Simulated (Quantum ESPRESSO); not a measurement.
# ErH2: parallel and opposed starts, part 2 of 2

Aim: find out which collinear order of ErH2 costs least.

Quantum ESPRESSO 7.5; PBE with U = 7.5 eV on Er f (atomic projectors); plane waves with SSSP 1.3 efficiency PBE potentials, no spin-orbit coupling.

So far, largest spin moment in the atom's sphere (μB): step 2 (run 1, typed as ferro +) 2.65.

## 3. Run 2, typed as antiferro q=(0,1/2,1/2) +−

This order needs a doubled cell of 6 atoms. The wavevector q is in fractions of the reciprocal vectors of the crystal's primitive cell, as the cells of these inputs are built from it; moments change sign between cells as cos(2π q·R).

The input, pw.in:

```
&CONTROL
  calculation = 'scf'
  prefix = 'pwscf'
  outdir = './tmp'
  pseudo_dir = './pseudo'
  disk_io = 'nowf'
/
&SYSTEM
  ibrav = 0
  nat = 6
  ntyp = 3
  ecutwfc = 60
  ecutrho = 480
  nbnd = 34
  occupations = 'smearing'
  smearing = 'fd'
  degauss = 0.00367493
  nspin = 2
  starting_magnetization(1) = 0.1364
  starting_magnetization(2) = -0.1364
  starting_magnetization(3) = 0
/
&ELECTRONS
  conv_thr = 1.2d-08
  electron_maxstep = 150
  mixing_beta = 0.3
/
ATOMIC_SPECIES
Er1   167.2590 Er.paw.z_22.atompaw.wentzcovitch.v1.2.upf
Er2   167.2590 Er.paw.z_22.atompaw.wentzcovitch.v1.2.upf
H       1.0080 H.pbe-rrkjus_psl.1.0.0.UPF
CELL_PARAMETERS angstrom
   0.0000000000    2.5615000000    2.5615000000
   5.1230000000    0.0000000000    5.1230000000
   5.1230000000    2.5615000000    2.5615000000
ATOMIC_POSITIONS crystal
Er1     0.0000000000    0.0000000000    0.0000000000
Er2     0.0000000000    0.5000000000    0.0000000000
H       0.2500000000    0.0000000000    0.2500000000
H       0.2500000000    0.5000000000    0.2500000000
H       0.7500000000    0.0000000000    0.7500000000
H       0.7500000000    0.5000000000    0.7500000000
K_POINTS automatic
10 5 10 0 0 0
HUBBARD {atomic}
U Er1-4f 7.5000
U Er2-4f 7.5000
```

The run is started by

```
OMP_NUM_THREADS=1 mpirun -n 2 pw.x -nk 2 -in pw.in > pw.out
```

The program printed:

```text
[banner, memory and clock lines left out]
Program PWSCF v.7.5 starts

     file Er.paw.z_22.atompaw.wentzcovitch.v1.2.upf: wavefunction(s)  6S 0P 5D 0D 4F 0F renormalized
     file Er.paw.z_22.atompaw.wentzcovitch.v1.2.upf: wavefunction(s)  6S 0P 5D 0D 4F 0F renormalized
     Message from routine setup:
     using ibrav=0 with symmetry is DISCOURAGED, use correct ibrav instead

     bravais-lattice index     =            0
     lattice parameter (alat)  =       6.8455  a.u.
     unit-cell volume          =     453.6696 (a.u.)^3
     number of atoms/cell      =            6
     number of atomic types    =            3
     number of electrons       =        48.00
     number of Kohn-Sham states=           34
     kinetic-energy cutoff     =      60.0000  Ry
     charge density cutoff     =     480.0000  Ry
     scf convergence threshold =      1.2E-08
     mixing beta               =       0.3000
     number of iterations used =            8  plain     mixing
     Exchange-correlation= PBE
                           (   1   4   3   4   0   0   0)
     Hubbard projectors: atomic
     Hubbard parameters of DFT+U (Dudarev formulation) in eV:
     U(Er1-4f) =  7.5000
     U(Er2-4f) =  7.5000

     Internal variables: lda_plus_u =T, lda_plus_u_kind = 0

     Internal variables: orbital_resolved =F, hub_pot_fix =F, apply_U = F

     celldm(1)=   6.845548  celldm(2)=   0.000000  celldm(3)=   0.000000
     celldm(4)=   0.000000  celldm(5)=   0.000000  celldm(6)=   0.000000

     crystal axes: (cart. coord. in units of alat)
               a(1) = (   0.000000   0.707107   0.707107 )
               a(2) = (   1.414214   0.000000   1.414214 )
               a(3) = (   1.414214   0.707107   0.707107 )

     reciprocal axes: (cart. coord. in units 2 pi/alat)
               b(1) = ( -0.707107  0.707107  0.707107 )
               b(2) = ( -0.000000 -0.707107  0.707107 )
               b(3) = (  0.707107  0.707107 -0.707107 )

     PseudoPot. # 1 for Er read from file:
     Er.paw.z_22.atompaw.wentzcovitch.v1.2.upf
     Pseudo is Projector augmented-wave + core cor, Zval = 22.0

     PseudoPot. # 2 for Er read from file:
     Er.paw.z_22.atompaw.wentzcovitch.v1.2.upf
     Pseudo is Projector augmented-wave + core cor, Zval = 22.0

     PseudoPot. # 3 for H  read from file:
     H.pbe-rrkjus_psl.1.0.0.UPF
     Pseudo is Ultrasoft, Zval =  1.0

     atomic species   valence    mass     pseudopotential
     Er1              22.00   167.25900     Er( 1.00)
     Er2              22.00   167.25900     Er( 1.00)
     H                 1.00     1.00800     H ( 1.00)

     Starting magnetic structure
     atomic species   magnetization
     Er1             0.136
     Er2            -0.136
     H               0.000

     16 Sym. Ops., with inversion, found

   Cartesian axes

     site n.     atom                  positions (alat units)
         1        Er1    tau(   1) = (   0.0000000   0.0000000   0.0000000  )
         2        Er2    tau(   2) = (   0.7071068   0.0000000   0.7071068  )
         3        H      tau(   3) = (   0.3535534   0.3535534   0.3535534  )
         4        H      tau(   4) = (   1.0606602   0.3535534   1.0606602  )
         5        H      tau(   5) = (   1.0606602   1.0606602   1.0606602  )
         6        H      tau(   6) = (   1.7677670   1.0606602   1.7677670  )

     number of k points=    63  Fermi-Dirac smearing, width (Ry)=  0.0037
                       cart. coord. in units 2pi/alat
        k(    1) = (   0.0000000   0.0000000   0.0000000), wk =   0.0020000
        k(    2) = (   0.0707107   0.0707107  -0.0707107), wk =   0.0160000
        k(    3) = (   0.1414214   0.1414214  -0.1414214), wk =   0.0160000
        k(    4) = (   0.2121320   0.2121320  -0.2121320), wk =   0.0160000
        k(    5) = (   0.2828427   0.2828427  -0.2828427), wk =   0.0160000
        [... 58 further k-points ...]

     Dense  grid:    80639 G-vectors     FFT dimensions: (  48,  96,  90)

     Smooth grid:    28491 G-vectors     FFT dimensions: (  36,  72,  60)

     Generating pointlists ...
     new r_m :   0.2526 (alat units)  1.7292 (a.u.) for type    1
     new r_m :   0.2526 (alat units)  1.7292 (a.u.) for type    2
     new r_m :   0.2526 (alat units)  1.7292 (a.u.) for type    3

     Initial potential from superposition of free atoms

     starting charge      47.9916, renormalised to      48.0000

     STARTING HUBBARD OCCUPATIONS:

     =================== HUBBARD OCCUPATIONS ===================
     ------------------------ ATOM    1 ------------------------
     Tr[ns(  1)] (up, down, total) =   7.00000  4.00000 11.00000
     Atomic magnetic moment for atom   1 =   3.00000
     [... lines left out ...]
     ------------------------ ATOM    2 ------------------------
     Tr[ns(  2)] (up, down, total) =   4.00000  7.00000 11.00000
     Atomic magnetic moment for atom   2 =  -3.00000
     [... lines left out ...]
     Number of occupied Hubbard levels =   22.0000

     Atomic wfc used for Hubbard projectors are NOT orthogonalized

     Starting wfcs are   68 randomized atomic wfcs
     Checking if some PAW data can be deallocated...

     Self-consistent Calculation

     iteration #  1     ecut=    60.00 Ry     beta= 0.30
     Davidson diagonalization with overlap
     ethr =  1.00E-02,  avg # of iterations =  2.3

     =================== HUBBARD OCCUPATIONS ===================
     ------------------------ ATOM    1 ------------------------
     Tr[ns(  1)] (up, down, total) =   6.99866  6.80172 13.80038
     Atomic magnetic moment for atom   1 =   0.19694
     [... lines left out ...]
     ------------------------ ATOM    2 ------------------------
     Tr[ns(  2)] (up, down, total) =   3.32931  6.99808 10.32738
     Atomic magnetic moment for atom   2 =  -3.66877
     [... lines left out ...]
     Number of occupied Hubbard levels =   24.1278

     total energy              =   -1772.90463174 Ry
     estimated scf accuracy    <       5.23942419 Ry

     total magnetization       =    -3.53 Bohr mag/cell
     absolute magnetization    =     4.05 Bohr mag/cell

     iteration #  2     ecut=    60.00 Ry     beta= 0.30
     Davidson diagonalization with overlap
     ethr =  1.00E-02,  avg # of iterations =  4.8

     total energy              =   -1771.79530153 Ry
     estimated scf accuracy    <     140.00659146 Ry

     total magnetization       =    -0.31 Bohr mag/cell
     absolute magnetization    =     0.67 Bohr mag/cell

     [... further iterations left out ...]

     iteration # 34     ecut=    60.00 Ry     beta= 0.30
     Davidson diagonalization with overlap
     ethr =  2.63E-11,  avg # of iterations =  2.1

     total energy              =   -1776.60658368 Ry
     estimated scf accuracy    <       0.00000005 Ry

     total magnetization       =     0.92 Bohr mag/cell
     absolute magnetization    =     5.45 Bohr mag/cell

     iteration # 35     ecut=    60.00 Ry     beta= 0.30
     Davidson diagonalization with overlap
     ethr =  2.63E-11,  avg # of iterations =  2.6

     Magnetic moment per site  (integrated on atomic sphere of radius R)
     atom   1 (R=0.253)  charge= 17.9029  magn=  2.9868
     atom   2 (R=0.253)  charge= 18.1587  magn= -2.2151
     atom   3 (R=0.253)  charge=  1.3583  magn=  0.0019
     atom   4 (R=0.253)  charge=  1.3583  magn=  0.0019
     atom   5 (R=0.253)  charge=  1.3583  magn=  0.0019
     atom   6 (R=0.253)  charge=  1.3583  magn=  0.0019

     End of self-consistent calculation

     =================== HUBBARD OCCUPATIONS ===================
     ------------------------ ATOM    1 ------------------------
     Tr[ns(  1)] (up, down, total) =   7.00216  4.02502 11.02718
     Atomic magnetic moment for atom   1 =   2.97714
     [... lines left out ...]
     ------------------------ ATOM    2 ------------------------
     Tr[ns(  2)] (up, down, total) =   4.73883  6.97032 11.70916
     Atomic magnetic moment for atom   2 =  -2.23149
     [... lines left out ...]
     Number of occupied Hubbard levels =   22.7363

     Number of k-points >= 100: set verbosity='high' to print the bands.

     the Fermi energy is    12.4427 ev

!    total energy              =   -1776.60658369 Ry
     estimated scf accuracy    <          1.2E-09 Ry
     smearing contrib. (-TS)   =      -0.00166930 Ry
     internal energy E=F+TS    =   -1776.60491439 Ry

     The total energy is F=E-TS. E is the sum of the following terms:
     one-electron contribution =    -512.56695203 Ry
     hartree contribution      =     256.49515325 Ry
     xc contribution           =     -69.18754337 Ry
     ewald contribution        =    -475.35934092 Ry
     Hubbard energy            =       0.08303599 Ry
     one-center paw contrib.   =    -976.06926731 Ry

     total magnetization       =     0.92 Bohr mag/cell
     absolute magnetization    =     5.45 Bohr mag/cell

     convergence has been achieved in  35 iterations
```

Run time: 17 min. Hardware: 2 MPI ranks of Arm Neoverse V1, shared host; peak memory 1.3 GiB; 34 min of CPU time.

Spin moment in the atom's sphere by atom:

```csv
atom,spin moment in the atom's sphere (μB)
Er1,2.99
Er2,-2.22
H3,0.00
H4,0.00
H5,0.00
H6,0.00
```

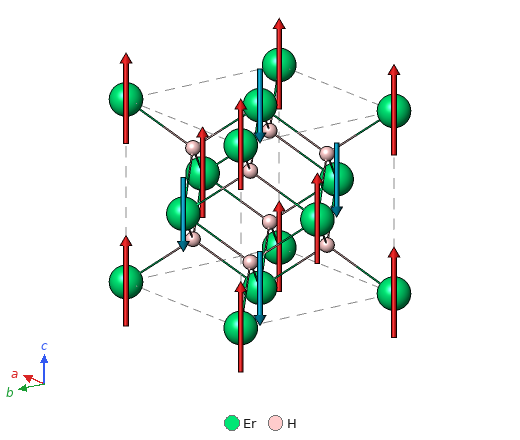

Spin moment in the atom's sphere as arrows, the longest 2.99 μB. Up and down stand for the sign. Arrows give size and sign along the axis of quantisation, drawn up and down the page. The two directions have two colours. Some periodic images of atoms are drawn too.

Numbers from this step:

```yaml
smearing_term_ts: 0.02271 eV
magnetization: 0.921 μB
absolute_magnetization: 5.452 μB
final_state: ferrimagnetic
```

## 4. Run 3 (antiferro q=(0,0,1/2) +−)

The cell is doubled to 6 atoms to hold this order.

pw.in, as its differences from that of step 3:

```diff
@@ -33,13 +33,13 @@
    0.0000000000    2.5615000000    2.5615000000
-   5.1230000000    0.0000000000    5.1230000000
-   5.1230000000    2.5615000000    2.5615000000
+   2.5615000000    0.0000000000    2.5615000000
+   5.1230000000    5.1230000000    0.0000000000
 ATOMIC_POSITIONS crystal
 Er1     0.0000000000    0.0000000000    0.0000000000
-Er2     0.0000000000    0.5000000000    0.0000000000
-H       0.2500000000    0.0000000000    0.2500000000
-H       0.2500000000    0.5000000000    0.2500000000
-H       0.7500000000    0.0000000000    0.7500000000
-H       0.7500000000    0.5000000000    0.7500000000
+Er2     0.0000000000    0.0000000000    0.5000000000
+H       0.2500000000    0.2500000000    0.1250000000
+H       0.2500000000    0.2500000000    0.6250000000
+H       0.7500000000    0.7500000000    0.3750000000
+H       0.7500000000    0.7500000000    0.8750000000
 K_POINTS automatic
-10 5 10 0 0 0
+10 10 5 0 0 0
 HUBBARD {atomic}
```

The program printed:

```text
     [... lines left out ...]
Program PWSCF v.7.5 starts
     [... lines left out ...]
     number of atoms/cell      =            6
     [... lines left out ...]
     number of electrons       =        48.00
     number of Kohn-Sham states=           34
     kinetic-energy cutoff     =      60.0000  Ry
     charge density cutoff     =     480.0000  Ry
     scf convergence threshold =      1.2E-08
     [... lines left out ...]
     12 Sym. Ops., with inversion, found
     [... lines left out ...]
     number of k points=    58  Fermi-Dirac smearing, width (Ry)=  0.0037
     [... lines left out ...]
     iteration # 61     ecut=    60.00 Ry     beta= 0.30
     [... lines left out ...]
     Magnetic moment per site  (integrated on atomic sphere of radius R)
     atom   1 (R=0.253)  charge= 18.1773  magn=  2.1620
     atom   2 (R=0.253)  charge= 18.1803  magn= -2.1508
     atom   3 (R=0.253)  charge=  1.3607  magn= -0.0009
     atom   4 (R=0.253)  charge=  1.3607  magn= -0.0001
     atom   5 (R=0.253)  charge=  1.3607  magn= -0.0001
     atom   6 (R=0.253)  charge=  1.3607  magn= -0.0009
     [... lines left out ...]
     Tr[ns(  1)] (up, down, total) =   6.96584  4.79203 11.75787
     [... lines left out ...]
     Tr[ns(  2)] (up, down, total) =   4.79640  6.96456 11.76096
     [... lines left out ...]
     the Fermi energy is    11.8075 ev
!    total energy              =   -1776.54328068 Ry
     estimated scf accuracy    <          9.4E-09 Ry
     smearing contrib. (-TS)   =      -0.00237176 Ry
     [... lines left out ...]
     total magnetization       =     0.01 Bohr mag/cell
     absolute magnetization    =     4.46 Bohr mag/cell
     convergence has been achieved in  61 iterations
```

Wall time 19 min (2 MPI ranks); peak memory 1.2 GiB.

Spin moment in the atom's sphere by atom:

```csv
atom,spin moment in the atom's sphere (μB)
Er1,2.16
Er2,-2.15
H3,0.00
H4,0.00
H5,0.00
H6,0.00
```

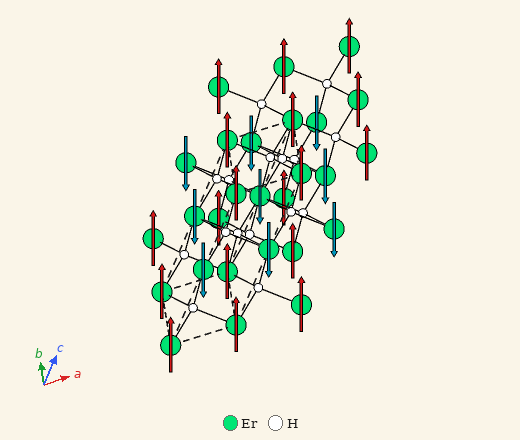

Spin moment in the atom's sphere as arrows, the longest 2.16 μB. Up and down stand for the sign. Arrows give size and sign along the axis of quantisation, drawn up and down the page. The two directions have two colours. 2×2×1 cells are drawn. Some periodic images of atoms are drawn too.

This step gave:

* smearing term TS: 0.03227 eV
* magnetization: 0.01 μB
* absolute magnetization: 4.464 μB
* final state: antiferromagnetic

## 5. Start 4: no spin polarisation

The input, pw.in:

```
&CONTROL
  calculation = 'scf'
  prefix = 'pwscf'
  outdir = './tmp'
  pseudo_dir = './pseudo'
  disk_io = 'nowf'
/
&SYSTEM
  ibrav = 0
  nat = 3
  ntyp = 2
  ecutwfc = 60
  ecutrho = 480
  nbnd = 19
  occupations = 'smearing'
  smearing = 'fd'
  degauss = 0.00367493
/
&ELECTRONS
  conv_thr = 6d-09
  electron_maxstep = 150
  mixing_beta = 0.3
/
ATOMIC_SPECIES
Er    167.2590 Er.paw.z_22.atompaw.wentzcovitch.v1.2.upf
H       1.0080 H.pbe-rrkjus_psl.1.0.0.UPF
CELL_PARAMETERS angstrom
   0.0000000000    2.5615000000    2.5615000000
   2.5615000000    0.0000000000    2.5615000000
   2.5615000000    2.5615000000    0.0000000000
ATOMIC_POSITIONS crystal
Er      0.0000000000    0.0000000000    0.0000000000
H       0.2500000000    0.2500000000    0.2500000000
H       0.7500000000    0.7500000000    0.7500000000
K_POINTS automatic
10 10 10 0 0 0
HUBBARD {atomic}
U Er-4f 7.5000
```

The program printed:

```text
     [... lines left out ...]
Program PWSCF v.7.5 starts
     [... lines left out ...]
     number of atoms/cell      =            3
     [... lines left out ...]
     number of electrons       =        24.00
     number of Kohn-Sham states=           19
     kinetic-energy cutoff     =      60.0000  Ry
     charge density cutoff     =     480.0000  Ry
     scf convergence threshold =      6.0E-09
     [... lines left out ...]
     48 Sym. Ops., with inversion, found
     [... lines left out ...]
     number of k points=    47  Fermi-Dirac smearing, width (Ry)=  0.0037
     [... lines left out ...]
     iteration # 22     ecut=    60.00 Ry     beta= 0.30
     [... lines left out ...]
     Tr[ns(  1)] =  11.85055
     [... lines left out ...]
     the Fermi energy is    11.2974 ev
!    total energy              =    -888.13331597 Ry
     estimated scf accuracy    <          1.7E-09 Ry
     smearing contrib. (-TS)   =      -0.00011934 Ry
     [... lines left out ...]
     convergence has been achieved in  22 iterations
```

It took 61 s on 2 MPI ranks; peak memory 0.51 GiB; 2 min of CPU time.

This step gave:

```
smearing term TS : 0.001624 eV
final state      : non-magnetic (no spin polarisation)
```

## 6. What a mistake does

As a test, an input with a fault in it is run.

pw.in, as its differences from that of step 5:

```diff
@@ -11,5 +11,6 @@
   ntyp = 2
+  encut = 500
   ecutwfc = 60
   ecutrho = 480
-  nbnd = 19
+  nbnd = 21
   occupations = 'smearing'
@@ -17,2 +18,5 @@
   degauss = 0.00367493
+  nspin = 2
+  starting_magnetization(1) = 0.1364
+  starting_magnetization(2) = 0
 /
@@ -20,3 +24,3 @@
   conv_thr = 6d-09
-  electron_maxstep = 150
+  electron_maxstep = 50
   mixing_beta = 0.3
```

The program printed:

```text
     [... lines left out ...]
Program PWSCF v.7.5 starts
     Error in routine  read_namelists (1):
      bad line in namelist &system: "  encut = 500" (error could be in the previous line)
 %%%%%%%%%%%%%%%%%%%%%%%%%%%%%%%%%%%%%%%%%%%%%%%%%%%%%%%%%%%%%%%%%%%%%%%%%%%%%%
     stopping ...
```

Run time: 0.74 s. Hardware: 2 MPI ranks; peak memory 0.05 GiB.

The input was rejected at the start.

The program's message: “read_namelists (1): bad line in namelist &system: " encut = 500" (error could be in the previous line)”

The fault put into the input: a keyword of another program.

## 7. Ranking

An order is kept where moments of 0.15 μB or more survive with the typed signs; meshes match where a doubled cell samples the same k points as the first cell.

Ferrimagnetic means that a moment over 0.15 μB on a transition or rare-earth metal, induced ones included, opposes the net moment. Orders:

```csv
start,final state,typed order kept,energy over the lowest (meV a seeded atom),largest site moment (μB),net moment (μB a cell of the first run),mesh matched,CPU time (s)
ferro +,ferromagnetic,yes,1919,2.647,2.581,yes,205.1
"antiferro q=(0,1/2,1/2) +-",ferrimagnetic,yes,0,2.987,0.4604,yes,2010
"antiferro q=(0,0,1/2) +-",antiferromagnetic,yes,430.6,2.162,0.005192,yes,2315
no spin polarisation,non-magnetic,-,2313,0,0,yes,122.2
```

## 8. Fillings of the first corrected shells

```csv
start,type,spin,occupation numbers
ferro +,Er,up,0.999 0.999 0.999 1.000 1.000 1.000 1.000
ferro +,Er,down,0.010 0.450 0.450 0.450 0.998 0.998 0.998
"antiferro q=(0,1/2,1/2) +-",Er1,up,1.000 1.000 1.000 1.000 1.000 1.000 1.000
"antiferro q=(0,1/2,1/2) +-",Er1,down,0.004 0.004 0.018 1.000 1.000 1.000 1.000
"antiferro q=(0,1/2,1/2) +-",Er2,up,0.002 0.007 0.876 0.876 0.990 0.994 0.994
"antiferro q=(0,1/2,1/2) +-",Er2,down,0.993 0.993 0.995 0.997 0.997 0.998 0.998
"antiferro q=(0,0,1/2) +-",Er1,up,0.993 0.993 0.995 0.995 0.996 0.996 0.997
"antiferro q=(0,0,1/2) +-",Er1,down,0.001 0.008 0.904 0.904 0.991 0.991 0.994
"antiferro q=(0,0,1/2) +-",Er2,up,0.000 0.005 0.910 0.910 0.990 0.991 0.991
"antiferro q=(0,0,1/2) +-",Er2,down,0.993 0.993 0.995 0.995 0.995 0.997 0.998
```

## 9. What came out

```yaml
moments_largest_by_run: 2.65, 2.99, 2.16, 0 μB
spread_of_the_energies_of_the_runs_with_moments: 1919 meV a seeded atom
```

Under a U these runs seem to end in unlike orbital states: the fillings of their corrected shells differ, or their energies lie too far apart for exchange alone. The differences are then no exchange energies, and the ranking says little of the magnetic order. Seeding all runs from one set of occupation matrices is the usual remedy. Open 4f shells have many stationary orbital fillings, so the state need not be the lowest, and spin-only moments miss the orbital part.

[Logs and program files are shortened in this print: banners, set-up blocks, solver, clock and traceback lines can be left out without a mark of their own.]

[Logs are printed without paths, hosts, clocks, repeated set-up lines and the standing remarks that a program may print on its own settings, such as how far it seeks lower states.]

[Hosts, paths, dates, database ids (printed as entryN), source tags and the programs' standing remarks are cut or masked in the printed files.]

[Where a cell is said to come from a database of computed structures, the database is the Materials Project.]
